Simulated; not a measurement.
# SiH₂Cl (doublet): correlated methods under varied settings at distance Cl1–H2 along a hydrogen transfer = 1.578 Å

Aim: run SiH₂Cl (doublet) at one geometry under a spread of methods and options, and see what each costs and gives.

Program: an electronic-structure code, Gaussian basis. Level of theory: the settings change from run to run. These are calculated values, not measurements.

9 further runs of the same task are left out: 8 that didn't finish, 1 set aside as unsound or not needed.

### Step 1. What is computed

The geometry derives from fragments relaxed apart (PBE0/def2-TZVP) and kept rigid, so it is no stationary point. A hydrogen atom is moved between rigid fragments.

4 atoms, charge 0, spin multiplicity 2.

Atoms are counted from 1 here; the program's logs count them from 0.

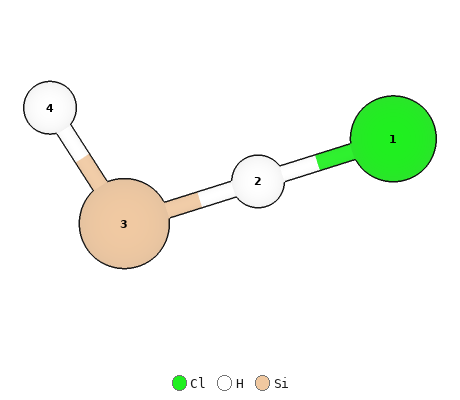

The structure; chlorine green, hydrogen white, silicon light orange; atoms are numbered from 1 in the order of the file.

Coordinates:

```
Cl   -1.4230    0.0227    0.0000
H     0.1550    0.0227    0.0000
Si    1.7150    0.0227    0.0000
H     2.1114   -1.4568    0.0000
```

### Step 2. HF/6-31++G**

File in.yaml:

```yaml
crystal:
  periodic: [false, false, false]
  atoms:
    - {symbol: Cl, position_ang: [-1.423022, 0.022748, 0.000000]}
    - {symbol: H, position_ang: [0.154978, 0.022748, 0.000000]}
    - {symbol: Si, position_ang: [1.714978, 0.022748, 0.000000]}
    - {symbol: H, position_ang: [2.111412, -1.456765, 0.000000]}
basis:
  gaussian: {orbitals: "6-31++G**"}
magnetization: {spin_polarized: false, initial_magnetization: 1}
hamiltonian: {xc: hf}
scf: {lower_state_search: full}
output: {forces: true, orbitals: {seedname: orbitals}}
```

Command:

```console
$ dft run in.yaml --threads 1 --pin off --events-out ev --progress --plain --max-ram 2393MiB
```

Output:

```text
Functional definition: HF
  name "HF"
  cite "Fock, Z. Phys. 61, 126 (1930) doi:10.1007/BF01340294"
  parent pbe
  exchange = exact_x
  correlation = 0
503 factors; integrals over basis functions are off by at most 1.1e-3 eV
mean field evaluation 1: about -20391.7332 eV, gradient 1.5e1 eV
mean field evaluation 2: about -20391.7453 eV, gradient 1.5e1 eV
mean field evaluation 4: about -20393.0862 eV, gradient 1.4e0 eV
mean field evaluation 8: about -20393.1278 eV, gradient 3.1e-1 eV
mean field evaluation 16: about -20393.1370 eV, gradient 4.1e-5 eV
mean field evaluation 32: about -20388.9012 eV, gradient 1.4e1 eV
mean field evaluation 64: about -20393.1052 eV, gradient 4.6e-1 eV
mean field evaluation 96: about -20392.3289 eV, gradient 6.9e-1 eV
mean field evaluation 128: about -20393.1370 eV, gradient 8.8e-3 eV
mean field evaluation 160: about -20393.1254 eV, gradient 3.3e-1 eV
mean field evaluation 192: about -20393.0804 eV, gradient 7.3e-1 eV
mean field -20393.13698557 eV, -749.4339612550 hartree, gradient 3.1e-5 eV, S^2 0.750000; 8 other end points of the search recorded, 0 dependent functions left out
the calculation of the forces begins
reference -20393.13698557 eV, -749.4339612550 hartree; 17, 16 occupied and 41, 42 virtual orbitals, 503 factors
Total energy: -20393.13698557 eV, -749.4339612550 hartree
Atom 0 at    -1.423022     0.022748     0.000000 Å, force    -0.252862    -0.076056     0.000000 eV/Å
Atom 1 at     0.154978     0.022748     0.000000 Å, force    -1.645452    -0.145403    -0.000000 eV/Å
Atom 2 at     1.714978     0.022748     0.000000 Å, force     2.312242    -0.149141     0.000000 eV/Å
Atom 3 at     2.111412    -1.456765     0.000000 Å, force    -0.413928     0.370600     0.000000 eV/Å
Dipole moment:     0.850525    -0.100773     0.000000 e Å
```

Wall time 1.9 s (1 thread of Arm Neoverse V1, shared host).

### Step 3. NEVPT4(SD)(13,7)/6-31G

Changes to in.yaml since step 2:

```diff
@@ -8,6 +8,4 @@
 basis:
-  gaussian: {orbitals: "6-31++G**"}
+  gaussian: {orbitals: 6-31G}
 magnetization: {spin_polarized: false, initial_magnetization: 1}
-hamiltonian: {xc: hf}
-scf: {lower_state_search: full}
-output: {forces: true, orbitals: {seedname: orbitals}}
+correlation: {method: fic_nevpt4_sd, electrons: all, active_space: {window: {electrons: 13, orbitals: 7}}}
```

Same command.

Output, shortened:

```text
Functional definition: HF
  name "HF"
  cite "Fock, Z. Phys. 61, 126 (1930) doi:10.1007/BF01340294"
  parent pbe
[...]
344 factors; integrals over basis functions are off by at most 2.7e-4 eV
[...]
mean field -20392.08215548 eV, -749.3951969642 hartree, gradient 6.7e-6 eV, S^2 0.750000; 12 other end points of the search recorded, 0 dependent functions left out
reference -20392.08215548 eV, -749.3951969642 hartree; 17, 16 occupied and 13, 14 virtual orbitals, 344 factors
state -20392.08215548 eV, -749.3951969642 hartree
state -20392.08215548 eV, -749.3951969642 hartree; corrected -20395.20666860 eV, -749.5100207036 hartree
Total energy: -20395.20666860 eV, -749.5100207036 hartree
```

Run time: 1.9 s. Hardware: 1 thread of Arm Neoverse V1, shared host.

From the report: 6 determinants; active occupations 2.00, 2.00, 2.00, 2.00, 2.00, 2.00, 1.00.

### Step 4. MP2 on UHF/6-31G*

File in.yaml:

```yaml
crystal:
  periodic: [false, false, false]
  atoms:
    - {symbol: Cl, position_ang: [-1.423022, 0.022748, 0.000000]}
    - {symbol: H, position_ang: [0.154978, 0.022748, 0.000000]}
    - {symbol: Si, position_ang: [1.714978, 0.022748, 0.000000]}
    - {symbol: H, position_ang: [2.111412, -1.456765, 0.000000]}
basis:
  gaussian: {orbitals: "6-31G*"}
magnetization: {spin_polarized: true, initial_magnetization: 1}
correlation: {method: mp2, electrons: outside_noble_gas}
output: {forces: true}
```

The command is unchanged.

Output, shortened:

```text
Functional definition: HF
  name "HF"
  cite "Fock, Z. Phys. 61, 126 (1930) doi:10.1007/BF01340294"
  parent pbe
[...]
393 factors; integrals over basis functions are off by at most 9.8e-4 eV
[...]
mean field -20393.19164417 eV, -749.4359699216 hartree, gradient 2.1e-6 eV, S^2 1.013536; 11 other end points of the search recorded, 0 dependent functions left out
10 core orbitals not correlated: weight in the atoms' cores, before any rotation towards them, 1.000 or more for the frozen orbitals, at most 0.000 for the correlated occupied ones
reference -20393.19164417 eV, -749.4359699216 hartree; 7, 6 occupied and 25, 26 virtual orbitals, 393 factors
second order -5.07283080 eV of doubles, -0.00000000 eV of singles
[...]
WARN: the results are in doubt because the forces break the atoms' symmetry
Total energy: -20398.26447497 eV, -749.6223930150 hartree
Atom 0 at    -1.423022     0.022748     0.000000 Å, force     0.110504    -0.119185    -0.044368 eV/Å
Atom 1 at     0.154978     0.022748     0.000000 Å, force    -2.207408    -0.066935     0.089248 eV/Å
Atom 2 at     1.714978     0.022748     0.000000 Å, force     2.454120     0.059785    -0.044880 eV/Å
Atom 3 at     2.111412    -1.456765     0.000000 Å, force    -0.357216     0.126335    -0.000000 eV/Å
Dipole moment:     0.927070    -0.142412     0.003953 e Å
In doubt: the forces break the atoms' symmetry
```

It took 2 s on 1 thread of Arm Neoverse V1, shared host.

From the report: ⟨S²⟩ of the determinant 1.014 (pure doublet: 0.75). The program marks this result as in doubt; its last lines say why.

### Step 5. CCSD on UHF/cc-pVDZ

Changes to in.yaml since step 4:

```diff
@@ -8,5 +8,4 @@
 basis:
-  gaussian: {orbitals: "6-31G*"}
+  gaussian: {orbitals: cc-pVDZ}
 magnetization: {spin_polarized: true, initial_magnetization: 1}
-correlation: {method: mp2, electrons: outside_noble_gas}
-output: {forces: true}
+correlation: {method: ccsd, electrons: outside_noble_gas}
```

Launched as before.

Output, shortened:

```text
Functional definition: HF
  name "HF"
  cite "Fock, Z. Phys. 61, 126 (1930) doi:10.1007/BF01340294"
  parent pbe
[...]
470 factors; integrals over basis functions are off by at most 1.2e-3 eV
[...]
mean field -20394.42928498 eV, -749.4814523825 hartree, gradient 2.7e-6 eV, S^2 1.035544; 18 other end points of the search recorded, 0 dependent functions left out
determinant -20394.42928498 eV, -749.4814523825 hartree, with singles and doubles -20401.42389627 eV, -749.7384996062 hartree
determinant -20394.05300817 eV, -749.4676244646 hartree, with singles and doubles -20400.82507936 eV, -749.7164934904 hartree
determinant -20393.74574424 eV, -749.4563327235 hartree, with singles and doubles -20401.06146972 eV, -749.7251806759 hartree
determinant -20393.62309092 eV, -749.4518252970 hartree, with singles and doubles -20400.72335474 eV, -749.7127551799 hartree
[...]
determinant -20394.42928498 eV, -749.4814523825 hartree, with singles and doubles -20401.47197554 eV, -749.7402664868 hartree
determinant -20393.74574424 eV, -749.4563327235 hartree, with singles and doubles -20401.42302832 eV, -749.7384677095 hartree
determinant -20393.43009052 eV, -749.4447326631 hartree, with singles and doubles -20400.89232162 eV, -749.7189645979 hartree
determinant -20394.39314165 eV, -749.4801241395 hartree, with singles and doubles -20401.47956427 eV, -749.7405453675 hartree
10 core orbitals not correlated: weight in the atoms' cores, before any rotation towards them, 1.000 or more for the frozen orbitals, at most 0.000 for the correlated occupied ones
reference -20394.42928498 eV, -749.4814523825 hartree; 7, 6 occupied and 29, 30 virtual orbitals, 470 factors
second order -5.83662931 eV of doubles, -0.00000000 eV of singles
cycle   1  -7.04269435 eV  change   -3.8e-6 eV  update   5.4e-6
Total energy: -20401.47197934 eV, -749.7402666262 hartree
```

Wall time 14 s (1 thread of Arm Neoverse V1, shared host).

From the report: ⟨S²⟩ of the determinant 1.036 (pure doublet: 0.75); correlation -7.0427 eV; T1 0.071; largest double amplitude 0.06.

### Step 6. All runs side by side

Where basis and cores are those of an earlier UCCSDT(Q)/cc-pVDZ run (-20401.6860 eV), and the state is the same kind, the miss against it is given. † marks a result that the program doubts.

```
                 level         correlated  functions  energy (eV)  from UCCSDT(Q) (meV)   time
          HF/6-31++G**                            58  -20393.1370                        1.9 s
NEVPT4(SD)(13,7)/6-31G                all         30  -20395.2067                        1.9 s
   MP2 on UHF/6-31G* †  outside noble gas         42  -20398.2645                          2 s
   CCSD on UHF/cc-pVDZ  outside noble gas         46  -20401.4720                 214.0   14 s
```

### Step 7. Outcome

| quantity | value |
| --- | --- |
| runs | 4 |
| quickest | HF/6-31++G**, 1.9 s |
| slowest | CCSD on UHF/cc-pVDZ, 14 s |

What this shows: Total energies in different bases, with other cores or another treatment of relativity can't be set against each other. CCSD on UHF/cc-pVDZ took 7 times as long as HF/6-31++G**; the jobs differ in more than the method.
